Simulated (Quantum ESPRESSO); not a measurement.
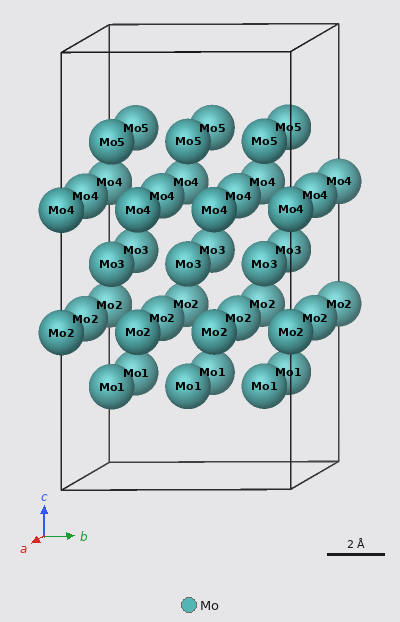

The structure as given in the input (spheres-only view of the 2 × 3 repeat of the cell, with the vacuum cut short, seen slightly off an axis; atoms are numbered from 1 in the order of the input).

**Run report: Mo, workfunction calculation (part 1 of 3)**

The run: workfunction calculation of Mo (slab, 5 atoms in the cell). Method and program: Kohn-Sham DFT of a periodic cell, PBE, PseudoDojo 0.4.1 SR PBE standard, no spin polarisation (Quantum ESPRESSO 7.5).

The structure derives from an entry of the Crystallography Open Database.

Output:
```
This program is part of the open-source Quantum ESPRESSO suite
     for quantum simulation of materials; please cite
         "P. Giannozzi et al., J. Phys.:Condens. Matter 21 395502 (2009);
         "P. Giannozzi et al., J. Phys.:Condens. Matter 29 465901 (2017);
         "P. Giannozzi et al., J. Chem. Phys. 152 154105 (2020);
          URL
     in publications or presentations arising from this work. More details at

     Message from routine setup:
     using ibrav=0 with symmetry is DISCOURAGED, use correct ibrav instead

     G-vector sticks info
     --------------------
     sticks:   dense  smooth     PW     G-vecs:    dense   smooth      PW
     Sum         631     631    201               108763   108763   19023

     Using Slab Decomposition

     bravais-lattice index     =            0
     lattice parameter (alat)  =       8.0000  a.u.
     unit-cell volume          =    1125.2631 (a.u.)^3
     number of atoms/cell      =            5
     number of atomic types    =            1
     number of electrons       =        70.00
     number of Kohn-Sham states=           46
     kinetic-energy cutoff     =      80.0000  Ry
     charge density cutoff     =     320.0000  Ry
     scf convergence threshold =      5.0E-09
     mixing beta               =       0.3000
     number of iterations used =            8  local-TF  mixing
     Exchange-correlation= PBE
                           (   1   4   3   4   0   0   0)

     celldm(1)=   8.000000  celldm(2)=   0.000000  celldm(3)=   0.000000
     celldm(4)=   0.000000  celldm(5)=   0.000000  celldm(6)=   0.000000

     crystal axes: (cart. coord. in units of alat)
               a(1) = (   0.642755   0.000000   0.000000 )
               a(2) = (  -0.214252   0.605996  -0.000000 )
               a(3) = (   0.000000   0.000000   5.642467 )

     reciprocal axes: (cart. coord. in units 2 pi/alat)
               b(1) = (  1.555802  0.550059 -0.000000 )
               b(2) = (  0.000000  1.650177  0.000000 )
               b(3) = ( -0.000000  0.000000  0.177227 )

     PseudoPot. # 1 for Mo read from file:
     Mo.upf
     Pseudo is Norm-conserving + core correction, Zval = 14.0
     Generated using ONCVPSP code by D. R. Hamann
     Using radial grid of 1640 points,  6 beta functions with:
                l(1) =   0
                l(2) =   0
                l(3) =   1
                l(4) =   1
                l(5) =   2
                l(6) =   2

     atomic species   valence    mass     pseudopotential
     Mo               14.00    95.95000     Mo( 1.00)

      4 Sym. Ops., with inversion, found

   Cartesian axes

     site n.     atom                  positions (alat units)
         1        Mo     tau(   1) = (   0.2142518   0.3029978   1.7716182  )
         2        Mo     tau(   2) = (   0.0000000   0.0000000   2.2964258  )
         3        Mo     tau(   3) = (   0.2142518   0.3029978   2.8212333  )
         4        Mo     tau(   4) = (   0.0000000   0.0000000   3.3460409  )
         5        Mo     tau(   5) = (   0.2142518   0.3029978   3.8708484  )

     number of k points=    52  Fermi-Dirac smearing, width (Ry)=  0.0037
                       cart. coord. in units 2pi/alat
        k(    1) = (   0.0000000   0.0000000   0.0000000), wk =   0.0200000
        k(    2) = (   0.0000000   0.1650177   0.0000000), wk =   0.0400000
        k(    3) = (   0.0000000   0.3300354   0.0000000), wk =   0.0400000
        k(    4) = (   0.0000000   0.4950531   0.0000000), wk =   0.0400000
        k(    5) = (   0.0000000   0.6600709   0.0000000), wk =   0.0400000
        k(    6) = (   0.0000000  -0.8250886   0.0000000), wk =   0.0200000
        k(    7) = (   0.1555802   0.0550059   0.0000000), wk =   0.0400000
        k(    8) = (   0.1555802   0.2200236   0.0000000), wk =   0.0400000
        k(    9) = (   0.1555802   0.3850413   0.0000000), wk =   0.0400000
        k(   10) = (   0.1555802   0.5500590   0.0000000), wk =   0.0400000
        k(   11) = (   0.1555802   0.7150768   0.0000000), wk =   0.0400000
        k(   12) = (   0.1555802  -0.7700827   0.0000000), wk =   0.0400000
        k(   13) = (   0.1555802  -0.6050650   0.0000000), wk =   0.0400000
        k(   14) = (   0.1555802  -0.4400472   0.0000000), wk =   0.0400000
        k(   15) = (   0.1555802  -0.2750295   0.0000000), wk =   0.0400000
        k(   16) = (   0.1555802  -0.1100118   0.0000000), wk =   0.0400000
        k(   17) = (   0.3111604   0.1100118   0.0000000), wk =   0.0400000
        k(   18) = (   0.3111604   0.2750295   0.0000000), wk =   0.0400000
        k(   19) = (   0.3111604   0.4400472   0.0000000), wk =   0.0400000
        k(   20) = (   0.3111604   0.6050650   0.0000000), wk =   0.0400000
        k(   21) = (   0.3111604   0.7700827   0.0000000), wk =   0.0400000
        k(   22) = (   0.3111604  -0.7150768   0.0000000), wk =   0.0400000
        k(   23) = (   0.3111604  -0.5500590   0.0000000), wk =   0.0400000
        k(   24) = (   0.3111604  -0.3850413   0.0000000), wk =   0.0400000
        k(   25) = (   0.3111604  -0.2200236   0.0000000), wk =   0.0400000
        k(   26) = (   0.3111604  -0.0550059   0.0000000), wk =   0.0400000
        k(   27) = (   0.4667406   0.1650177   0.0000000), wk =   0.0400000
        k(   28) = (   0.4667406   0.3300354   0.0000000), wk =   0.0400000
        k(   29) = (   0.4667406   0.4950531   0.0000000), wk =   0.0400000
        k(   30) = (   0.4667406   0.6600709   0.0000000), wk =   0.0400000
        k(   31) = (   0.4667406   0.8250886   0.0000000), wk =   0.0400000
        k(   32) = (   0.4667406  -0.6600709   0.0000000), wk =   0.0400000
        k(   33) = (   0.4667406  -0.4950531   0.0000000), wk =   0.0400000
        k(   34) = (   0.4667406  -0.3300354   0.0000000), wk =   0.0400000
        k(   35) = (   0.4667406  -0.1650177   0.0000000), wk =   0.0400000
        k(   36) = (   0.4667406   0.0000000   0.0000000), wk =   0.0400000
        k(   37) = (   0.6223208   0.2200236   0.0000000), wk =   0.0400000
        k(   38) = (   0.6223208   0.3850413   0.0000000), wk =   0.0400000
        k(   39) = (   0.6223208   0.5500590   0.0000000), wk =   0.0400000
        k(   40) = (   0.6223208   0.7150768   0.0000000), wk =   0.0400000
        k(   41) = (   0.6223208   0.8800945   0.0000000), wk =   0.0400000
        k(   42) = (   0.6223208  -0.6050650   0.0000000), wk =   0.0400000
        k(   43) = (   0.6223208  -0.4400472   0.0000000), wk =   0.0400000
        k(   44) = (   0.6223208  -0.2750295   0.0000000), wk =   0.0400000
        k(   45) = (   0.6223208  -0.1100118   0.0000000), wk =   0.0400000
        k(   46) = (   0.6223208   0.0550059   0.0000000), wk =   0.0400000
        k(   47) = (  -0.7779010  -0.2750295   0.0000000), wk =   0.0200000
        k(   48) = (  -0.7779010  -0.1100118   0.0000000), wk =   0.0400000
        k(   49) = (  -0.7779010   0.0550059   0.0000000), wk =   0.0400000
        k(   50) = (  -0.7779010   0.2200236   0.0000000), wk =   0.0400000
        k(   51) = (  -0.7779010   0.3850413   0.0000000), wk =   0.0400000
        k(   52) = (  -0.7779010  -1.1001181   0.0000000), wk =   0.0200000

     Dense  grid:   108763 G-vectors     FFT dimensions: (  30,  30, 270)

     Initial potential from superposition of free atoms

     starting charge      69.9928, renormalised to      70.0000

     negative rho (up, down):  3.073E-05 0.000E+00
     Starting wfcs are   50 randomized atomic wfcs

     Self-consistent Calculation

     iteration #  1     ecut=    80.00 Ry     beta= 0.30
     Davidson diagonalization with overlap
     ethr =  1.00E-02,  avg # of iterations =  3.0

     total energy              =    -702.71677240 Ry
     estimated scf accuracy    <       1.80541322 Ry

     iteration #  2     ecut=    80.00 Ry     beta= 0.30
     Davidson diagonalization with overlap
     ethr =  2.58E-03,  avg # of iterations =  1.1

     total energy              =    -702.59312028 Ry
     estimated scf accuracy    <       0.78758793 Ry

     iteration #  3     ecut=    80.00 Ry     beta= 0.30
     Davidson diagonalization with overlap
     ethr =  1.13E-03,  avg # of iterations =  1.2

     total energy              =    -702.58513180 Ry
     estimated scf accuracy    <       0.10872755 Ry

     iteration #  4     ecut=    80.00 Ry     beta= 0.30
     Davidson diagonalization with overlap
     ethr =  1.55E-04,  avg # of iterations =  2.7

     total energy              =    -702.59895208 Ry
     estimated scf accuracy    <       0.01216494 Ry

     iteration #  5     ecut=    80.00 Ry     beta= 0.30
     Davidson diagonalization with overlap
     ethr =  1.74E-05,  avg # of iterations =  6.8

     total energy              =    -702.59932513 Ry
     estimated scf accuracy    <       0.00663476 Ry

     iteration #  6     ecut=    80.00 Ry     beta= 0.30
     Davidson diagonalization with overlap
     ethr =  9.48E-06,  avg # of iterations =  2.4

     total energy              =    -702.59955583 Ry
     estimated scf accuracy    <       0.00554758 Ry

     iteration #  7     ecut=    80.00 Ry     beta= 0.30
     Davidson diagonalization with overlap
     ethr =  7.93E-06,  avg # of iterations =  1.1

     total energy              =    -702.59944833 Ry
     estimated scf accuracy    <       0.00223157 Ry

     iteration #  8     ecut=    80.00 Ry     beta= 0.30
     Davidson diagonalization with overlap
     ethr =  3.19E-06,  avg # of iterations =  3.0

     total energy              =    -702.59907531 Ry
     estimated scf accuracy    <       0.00187905 Ry

     iteration #  9     ecut=    80.00 Ry     beta= 0.30
     Davidson diagonalization with overlap
     ethr =  2.68E-06,  avg # of iterations =  1.7

     negative rho (up, down):  1.176E-03 0.000E+00

     total energy              =    -702.59908448 Ry
     estimated scf accuracy    <       0.00080458 Ry

     iteration # 10     ecut=    80.00 Ry     beta= 0.30
     Davidson diagonalization with overlap
     ethr =  1.15E-06,  avg # of iterations =  2.5

     negative rho (up, down):  3.413E-04 0.000E+00

     total energy              =    -702.59907278 Ry
     estimated scf accuracy    <       0.00057917 Ry

     iteration # 11     ecut=    80.00 Ry     beta= 0.30
     Davidson diagonalization with overlap
     ethr =  8.27E-07,  avg # of iterations =  2.0

     negative rho (up, down):  9.356E-04 0.000E+00

     total energy              =    -702.59924437 Ry
     estimated scf accuracy    <       0.00019551 Ry

     iteration # 12     ecut=    80.00 Ry     beta= 0.30
     Davidson diagonalization with overlap
     ethr =  2.79E-07,  avg # of iterations =  2.6

     negative rho (up, down):  3.409E-06 0.000E+00

     total energy              =    -702.59928275 Ry
     estimated scf accuracy    <       0.00002979 Ry

     iteration # 13     ecut=    80.00 Ry     beta= 0.30
     Davidson diagonalization with overlap
     ethr =  4.26E-08,  avg # of iterations =  2.7

     negative rho (up, down):  1.613E-05 0.000E+00

     total energy              =    -702.59928264 Ry
     estimated scf accuracy    <       0.00001004 Ry

     iteration # 14     ecut=    80.00 Ry     beta= 0.30
     Davidson diagonalization with overlap
     ethr =  1.43E-08,  avg # of iterations =  2.5

     negative rho (up, down):  5.637E-07 0.000E+00

     total energy              =    -702.59928421 Ry
     estimated scf accuracy    <       0.00000010 Ry

     iteration # 15     ecut=    80.00 Ry     beta= 0.30
     Davidson diagonalization with overlap
     c_bands:  1 eigenvalues not converged
     ethr =  1.45E-10,  avg # of iterations =  6.4

     total energy              =    -702.59928453 Ry
     estimated scf accuracy    <       0.00000005 Ry

     iteration # 16     ecut=    80.00 Ry     beta= 0.30
     Davidson diagonalization with overlap
     ethr =  7.03E-11,  avg # of iterations =  3.0

     negative rho (up, down):  2.526E-07 0.000E+00

     total energy              =    -702.59928454 Ry
     estimated scf accuracy    <       0.00000002 Ry

     iteration # 17     ecut=    80.00 Ry     beta= 0.30
     Davidson diagonalization with overlap
     ethr =  3.07E-11,  avg # of iterations =  2.2

     End of self-consistent calculation

          k = 0.0000 0.0000 0.0000 ( 13587 PWs)   bands (ev):

   -53.7217 -53.6494 -53.5309 -53.3673 -53.3643 -28.2951 -28.0006 -27.6037
   -27.4053 -27.2818 -27.2662 -27.0973 -27.0447 -27.0312 -27.0303 -27.0069
   -26.8853 -26.8761 -26.7394 -26.7394   0.6686   1.6057   2.3038   2.6532
     2.7534   4.2576   4.6949   5.2863   5.8066   6.0786   6.0897   6.1490
     6.2324   6.5449   6.8107   7.5396   7.9630   8.7144   8.8645   8.8986
     8.9807   9.0769   9.2536   9.3111   9.3717   9.3838

          k = 0.0000 0.1650 0.0000 ( 13663 PWs)   bands (ev):

   -53.7037 -53.6350 -53.5211 -53.3561 -53.3536 -28.2594 -27.9924 -27.6444
   -27.4429 -27.3369 -27.2848 -27.1079 -27.0946 -27.0791 -27.0735 -27.0439
   -26.9381 -26.9212 -26.7821 -26.7819   0.9860   1.9008   2.6072   2.9562
     3.0672   4.3437   4.7561   5.3332   5.7390   5.8106   5.9162   6.0303
     6.3586   6.4489   6.8666   7.3960   7.9406   7.9716   8.5696   8.6443
     8.9903   9.0045   9.2072   9.2897   9.5060   9.5311

          k = 0.0000 0.3300 0.0000 ( 13641 PWs)   bands (ev):

   -53.6551 -53.5968 -53.4967 -53.3267 -53.3253 -28.1658 -27.9987 -27.7855
   -27.6059 -27.5097 -27.3309 -27.2633 -27.2520 -27.1560 -27.1248 -27.1185
   -27.0338 -27.0309 -26.8192 -26.8146   1.7934   2.5357   3.2504   3.5335
     3.6997   4.5520   4.8642   5.1734   5.3801   5.5516   5.7946   5.7982
     6.0313   6.5028   6.6629   7.4565   7.6870   8.5330   8.5654   8.6663
     8.7508   8.9910   9.2338   9.4081   9.5157   9.8166

          k = 0.0000 0.4951 0.0000 ( 13590 PWs)   bands (ev):

   -53.5899 -53.5490 -53.4709 -53.2903 -53.2899 -28.1251 -28.1058 -27.9398
   -27.8991 -27.6676 -27.5339 -27.4544 -27.3745 -27.2560 -27.1824 -27.1626
   -27.0805 -27.0299 -26.8323 -26.8277   2.5897   2.7985   3.2766   3.7948
     3.8496   4.6570   4.7078   4.9531   5.0714   5.4522   5.6958   6.1305
     6.1392   6.8071   6.8782   8.5802   8.7148   8.7621   8.9127   8.9577
     9.2088   9.5139   9.5892   9.6365   9.8777   9.9092

          k = 0.0000 0.6601 0.0000 ( 13598 PWs)   bands (ev):

   -53.5278 -53.5097 -53.4591 -53.2609 -53.2609 -28.2970 -28.2670 -28.1545
   -27.9513 -27.8526 -27.6224 -27.4793 -27.4091 -27.3407 -27.3165 -27.1428
   -27.0539 -27.0523 -26.8387 -26.8358   2.5993   2.6276   3.1839   3.5342
     3.8698   4.3493   4.4377   4.7670   4.7819   5.0994   5.9347   6.5863
     7.0843   7.9380   8.4568   8.7931   9.0998   9.1430   9.3485   9.5248
     9.6042   9.7454   9.9445  10.2497  10.3025  10.6870

          k = 0.0000-0.8251 0.0000 ( 13566 PWs)   bands (ev):

   -53.4948 -53.4946 -53.4638 -53.2497 -53.2497 -28.3785 -28.3354 -28.2550
   -27.9993 -27.9370 -27.5078 -27.4754 -27.4298 -27.4052 -27.4023 -27.1182
   -27.0768 -27.0406 -26.8436 -26.8363   2.4752   2.5043   3.1480   3.4022
     3.8473   4.2345   4.3406   4.6334   4.6696   4.8855   6.2942   6.8827
     7.5172   8.4965   9.0520   9.0668   9.0932   9.3454   9.3880   9.5653
     9.6285  10.2074  10.2660  10.3529  10.3650  11.2421

          k = 0.1556 0.0550 0.0000 ( 13663 PWs)   bands (ev):
```

The Quantum ESPRESSO run behind this took 16 min of wall time on one thread of Arm Neoverse V1. The host was shared with other jobs, which can slow a run.
